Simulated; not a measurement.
System: LaEuAl$_{2}$Si$_{2}$ (alloy), 18 atoms in the cell.

```yaml
crystal:
  lattice:
    - [0.00000, -7.35031, 0.00000]
    - [6.36555, 3.67515, 0.00000]
    - [0.00000, 0.00000, 8.76696]
  atoms:
    - { symbol: Al, position: [0.66471, 0.66652, 0.24746] }
    - { symbol: Al, position: [0.66278, 0.66392, 0.74895] }
    - { symbol: Al, position: [0.00227, 0.34047, 0.25150] }
    - { symbol: Al, position: [0.99956, 0.33279, 0.75490] }
    - { symbol: Al, position: [0.33143, 0.00230, 0.24653] }
    - { symbol: Al, position: [0.33435, 0.00436, 0.74574] }
    - { symbol: Eu, position: [0.33546, 0.66934, 0.49703] }
    - { symbol: Eu, position: [0.33221, 0.66310, 0.99650] }
    - { symbol: La, position: [0.66211, 0.33385, 0.49961] }
    - { symbol: La, position: [0.66953, 0.33324, 0.99524] }
    - { symbol: La, position: [0.99469, 0.99604, 0.50075] }
    - { symbol: Eu, position: [0.99703, 0.00093, 0.99733] }
    - { symbol: Si, position: [0.33417, 0.33728, 0.25122] }
    - { symbol: Si, position: [0.33464, 0.33704, 0.74943] }
    - { symbol: Si, position: [0.66778, 0.00046, 0.25235] }
    - { symbol: Si, position: [0.66512, 0.99550, 0.74980] }
    - { symbol: Si, position: [0.00538, 0.66927, 0.24938] }
    - { symbol: Si, position: [0.00154, 0.66773, 0.74910] }
```

Method: DFT PBE, scalar-relativistic, plane waves, PAW, spin-polarised, one k point, Γ, 420 eV cutoff.

How will the Eu f shell be filled?

Counting eigenvalues over 0.6 as filled, Eu (atom A) has 7 filled f states (f⁷), 7 up and 0 down; the eigenvalues sum to 6.8; Eu (atom B) has 7 filled f states (f⁷), 7 up and 0 down; the eigenvalues sum to 6.7.

The run may have settled in a state above the lowest, so this need not be the ground state. The atoms aren't at rest in this cell (largest force 0.5 eV/Å), so the relaxed material can differ. The k mesh is coarse for this system. Spin-orbit coupling is left out, which matters for Eu.

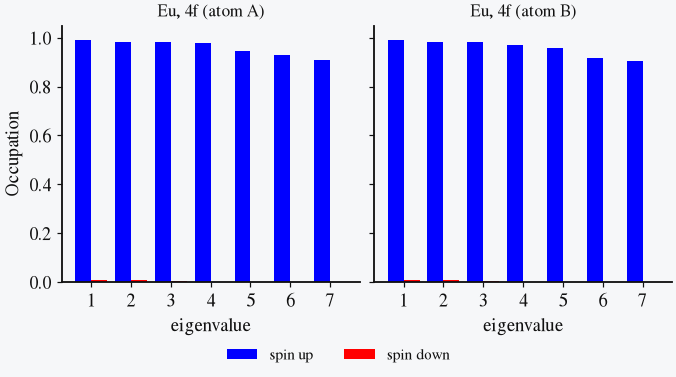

Eigenvalues of the local occupation matrix of the f shell, one panel for each unlike atom (Löwdin-orthogonalised atomic projectors).

The PBE single point behind this (18 atoms in its input) took 2.9 s of wall time on 8 threads of Arm Neoverse V2, with a peak memory of 0.69 GiB. Launch command: `dft run input.yaml --threads 8 --pin off --max-ram 14336MiB --backend cpu --events-out ev --progress --plain --runs-dir out`. The host was shared, and the program was a development build.
